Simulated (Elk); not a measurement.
## CaF2 (Fm-3m): refractive index against wavelength

The refractive index of CaF2 (Fm-3m) below the direct gap (7.59 eV on the mesh) is read from one computed spectrum, n = √(Re ε).

The structure is cubic, space group Fm-3m (No. 225). Conventional cell: a = 5.462 Å, b = 5.462 Å, c = 5.462 Å, α = 90.00°, β = 90.00°, γ = 90.00°. Around Ca on site a lie 8 F at 2.37 Å. F on site c is surrounded by 4 Ca at 2.37 Å.

Method: Elk 11.2.3 (patched build), PBE, independent particles, k-mesh 10×10×10, Lorentzian half width 0.15 eV.

Launch of the response step: `OMP_NUM_THREADS=4 elk`. The run took 14 s, its band step included, on 4 threads of Arm Neoverse V1 (shared host).

| wavelength (nm) | photon energy E (eV) | n |
| --- | --- | --- |
| 532 | 2.331 | 1.5092 |
| 450 | 2.755 | 1.5147 |
| 405 | 3.061 | 1.5195 |
| 365 | 3.397 | 1.5255 |
| 308 | 4.025 | 1.5392 |
| 266 | 4.661 | ? |
| 248 | 4.999 | 1.5685 |

In the single-oscillator model n² − 1 = E₀E_d/(E₀² − E²), so 1/(n² − 1) = E₀/E_d − E²/(E₀E_d) is linear in E².

Working, on the rows shown:

| x = E² (eV²) | y = 1/(n² − 1) |
| --- | --- |
| 5.43137 | 0.782666 |
| 7.59115 | 0.772609 |
| 9.37179 | 0.764012 |
| 11.5384 | 0.753494 |
| 16.2043 | 0.730387 |
| 24.9936 | 0.684841 |

Means: x̄ = 12.522, ȳ = 0.748. Σ(x − x̄)(y − ȳ) = -1.276, Σ(x − x̄)² = 254.6. Slope = -1.276 / 254.6 = -0.00501; intercept = ȳ − slope · x̄ = 0.81074. Turned back into n, the line misses the rows shown by at most 0.00051.

Task: Fill in the last column of the withheld row.

Result: At x = 21.725 the line gives y = 0.70189, that is 1.5572. The run gave 1.5570, so the interpolation is off by 0.00015, 0.3 % of the range in the table.

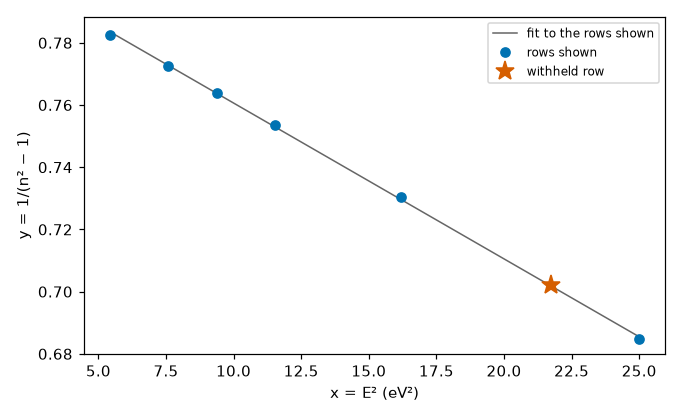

Refitted with all rows, the slope is -0.005005 and the intercept 0.81069. These give E₀ = √(intercept/−slope) = 12.73 eV and E_d = E₀/intercept = 15.7 eV; E₀ is 1.7 times the direct gap. The electronic limit at long wavelengths, without lattice vibrations, is n = √(1 + 1/intercept) = 1.494. Excitons are left out and so are local fields; PBE gaps are as a rule too small. The values come from a sum over the points of one k-mesh and carry its error, which grows as the direct gap shrinks.
